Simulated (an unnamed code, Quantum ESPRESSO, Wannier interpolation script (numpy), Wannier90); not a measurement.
# Ta: Hall conductivities by two programs, part 2 of 2

The same cell of Ta goes through two programs. Which numbers are robust?

unnamed code, and Quantum ESPRESSO with Wannier90; PBE, plane waves, spinors with spin–orbit coupling; Wannier interpolation.

So far. Step 4 (Berry-phase sums): On the meshes from coarse to fine the spin Hall component z:xy at 300 K reads -134, -134 and -134 (hbar/e) S/cm. The last step changes it by under 1 %, so at the Fermi energy the sum has settled for this model. Step 5 (SCF on spinors, Quantum ESPRESSO): The run, held to time reversal, converged; its Fermi energy lies at 18.49 eV on this program's zero.

### Step 9. Interpolation on dense meshes

Level of this step: Wannier interpolation of PBE plane-wave DFT on spinors with spin-orbit coupling, PseudoDojo norm-conserving fully relativistic potentials; rigid bands, intrinsic parts (Wannier interpolation script (numpy)).

The same sums are made on Wannier90's model.

A script takes Wannier90's subspace and gauge as they are, with no iterations of its own, and reads the exact spin matrices. Pairs of states closer than 0.02 eV are damped in the spin and orbital sums (the key broadening serves the optics alone). Meshes are rounded to multiples of the Wannier mesh, and the results are averaged over the point group, which imposes its zeros and equalities. 

Contents of berry.in:

```
seed = w
model = wannier90
reduce_mesh = true
fermi_energy = 18.48817
temperature = 300
threads = 4
electrons = 5
meshes = 42 42 42  90 90 90  132 132 132
outer_window = 10.36 58.65
frozen_window = 10.36 21.49
broadening = 0.2
```

The run is started by

```sh
$ python berry.py berry.in
```

The log of the run:

```text
Wannier interpolation of Berry-phase quantities

 bands 38, functions 18, k-points 216 (6 6 6), neighbours 12
 states in the outer window: 32 to 36; frozen: 4 to 10
 subspace: Omega_I = 17.9579 A^2 [...]; least singular value of the projections 3.56e-02; [...]; share on the trial orbitals 0.9626
 total spread 30.8314 A^2
   n      centre (A)                     spread (A^2)
   1    0.0000    0.0000    0.0000     2.2108
   2    0.0000    0.0000    0.0000     2.2108
   3    0.0000    0.0000    0.0000     2.4149
   4    0.0000    0.0000    0.0000     2.4149
   5    0.0000    0.0000    0.0000     2.4150
   6    0.0000    0.0000    0.0000     2.4150
[...]
sums are averaged over 96 operations of the point group (48 with time reversal)
 Fermi level of the model for 5 electrons at 300 K: 18.4209 eV (-67 meV from the typed one)
 model ready after 7 s

 anomalous Hall conductivity at the Fermi level (S/cm)
   mesh            T = 0: yz          zx          xy    |  T: yz          zx          xy       seconds   points summed
   42   42   42          0.0         0.0         0.0  |         0.0         0.0         0.0      22.0     74088
   90   90   90          0.0         0.0         0.0  |         0.0         0.0         0.0       7.9     25920
  132  132  132          0.0         0.0         0.0  |         0.0         0.0         0.0      20.8     70848
 mesh 42 42 42: spin Hall z:xy x:yz y:zx    -119.5    -119.5    -119.5; orbital    4115.8    4115.8    4115.8; Nernst   0.000   0.000   0.000
 mesh 90 90 90: spin Hall z:xy x:yz y:zx    -119.1    -119.1    -119.1; orbital    4115.7    4115.7    4115.7; Nernst   0.000   0.000   0.000
 mesh 132 132 132: spin Hall z:xy x:yz y:zx    -119.5    -119.5    -119.5; orbital    4115.5    4115.5    4115.5; Nernst   0.000   0.000   0.000
 largest part removed by the averaging on the shifted mesh 42 42 42 (noise of model and mesh): ahc 0, shc 9, ohc 8

 at the Fermi level, T = 300 K: states below 5.000, density of states 1.327 /eV a cell
[...]
plasma energies xx yy zz (eV):    8.690    8.690    8.690
[...]
spin Hall conductivity ((hbar/e) S/cm); rows current, columns field
   x         0.0        0.0        0.0
             0.0        0.0     -119.5
             0.0      119.5        0.0
   y         0.0        0.0      119.5
             0.0        0.0        0.0
          -119.5        0.0        0.0
   z         0.0     -119.5        0.0
           119.5        0.0        0.0
             0.0        0.0        0.0
 orbital (atom-centred) Hall conductivity ((hbar/e) S/cm); rows current, columns field
   x         0.0        0.0        0.0
             0.0        0.0     4115.5
             0.0    -4115.5        0.0
   y         0.0        0.0    -4115.5
             0.0        0.0        0.0
          4115.5        0.0        0.0
   z         0.0     4115.5        0.0
         -4115.5        0.0        0.0
             0.0        0.0        0.0
[...]
done after 58 s
```

Elapsed: 59 s, on 4 threads of Arm Neoverse N1, shared host; peak memory 0.33 GiB.

Counting electrons on the dense mesh moves the Fermi energy by -67 meV from the typed one; the mesh and smearing of the self-consistent run and the miss of the model all enter. All sums of the script use the moved value.

The model follows the run's bands within 1.5 eV of the Fermi energy to 18 meV r.m.s. and 59 meV at worst, inside the 50 and 400 meV that were set as limits.

On the meshes from coarse to fine the spin Hall component z:xy at 300 K reads -120, -119 and -120 (hbar/e) S/cm. The last step changes it by under 1 %, so at the Fermi energy the sum has settled for this model.

### Step 10. Side by side

Potentials: norm-conserving in the unnamed code, norm-conserving in Quantum ESPRESSO (the same PseudoDojo files). Cutoffs 630 and 666.7 eV, self-consistent meshes 9×9×9 and 9×9×9, smearing 0.05 and 0.05 eV.

| quantity | unnamed code | Quantum ESPRESSO |
| --- | --- | --- |
| spin Hall conductivity ((hbar/e) S/cm) | -134 | -120 |
| miss along the path near the Fermi energy, r.m.s. (eV) | 0.01561 | 0.0176 |

The runs together, line z:xy. Table of spin Hall conductivity, z:xy by shift of the Fermi energy, zero at the neutral filling; values in (hbar/e) S/cm:

```
shift of the Fermi energy (eV)  unnamed  Quantum ESPRESSO
                         -1.50     546               563
                         -1.25     166               160
                         -1.00    -263              -254
                         -0.75    -310              -312
                         -0.50    -488              -464
                         -0.25    -145              -125
                          0.00    -134              -120
                          0.25    -236              -229
                          0.50    -495              -493
                          0.75    -877              -893
                          1.00   -1048             -1062
                          1.25   -1005             -1012
                          1.50    -934              -937
```

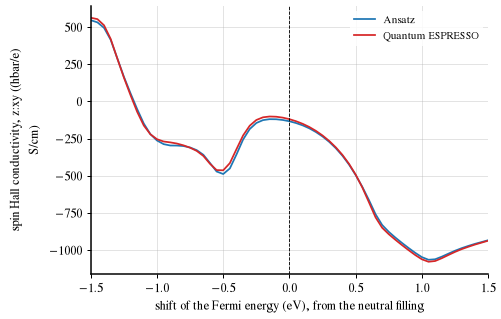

Spin Hall conductivity, z:xy, plotted against shift of the Fermi energy.

### Step 11. Size in conductance quanta

The volume an atom is 18.01 Å³, and its cube root, d = 2.62 Å, serves as a length scale. One conductance quantum over that length gives (e²/h)/d = 3.874×10⁻⁵ S / 2.62×10⁻⁸ cm = 1479 S/cm. The computed -120 (ħ/e) × S/cm is -0.08 of that. For a sample with a resistivity of 50 μΩ cm (σ = 2×10⁴ S/cm, a value assumed for the example) the spin Hall angle, θ = (2e/ħ) σ_s/σ, would be 2 × -120/20000 = -1.2 %; authors who leave out the factor 2 quote half of that.

### Step 12. Outcome

| Property | Result |
| --- | --- |
| spin Hall conductivity, the unnamed code | -134 (hbar/e) S/cm |
| spin Hall conductivity, Quantum ESPRESSO | -120 (hbar/e) S/cm |

What this shows: The spin Hall conductivities, -134 and -120, differ by 10 % of the larger. Along the transition series the intrinsic spin Hall conductivity tends to be negative up to about seven s and d electrons an atom and positive beyond, following the sign of L·S. This crystal has 5, and its sign follows the trend. Over the scan the two curves (z:xy) lie furthest apart at a shift of -0.40 eV (-357 against -321), which is 3.3 % of the larger curve's peak. Both models are summed by one script on like meshes, so this tests the states and the Wannier functions, not the sum. The spin operators differ too: projected for the unnamed code, exact for Quantum ESPRESSO. postw90, at 0 K, on coarse meshes and at the typed Fermi energy (+67 meV from the one used above), gives a spin Hall component z:xy of -35.9 on 42×42×42; sums at 0 K on such meshes scatter, so these are rough checks. The orbital Hall values in the logs, 4035 and 4116, use the same shells but different trial orbitals. Only the intrinsic part is computed; wherever there are carriers, scattering adds side-jump and skew parts of either sign.

[Logs and program files are shortened in this print: banners, set-up blocks, solver, clock and traceback lines can be left out without a mark of their own.]

[Logs are printed without paths, hosts, clocks, repeated set-up lines and the standing remarks that a program may print on its own settings, such as how far it seeks lower states.]

[Hosts, paths, dates, database ids (printed as entryN), source tags and the programs' standing remarks are cut or masked in the printed files.]

[Where a cell is said to come from a database of computed structures, the database is the Materials Project.]

[Lattice constants of own cells that a recipe calls measured were typed without a cited source.]

[This study's Quantum ESPRESSO runs used version 7.5.]
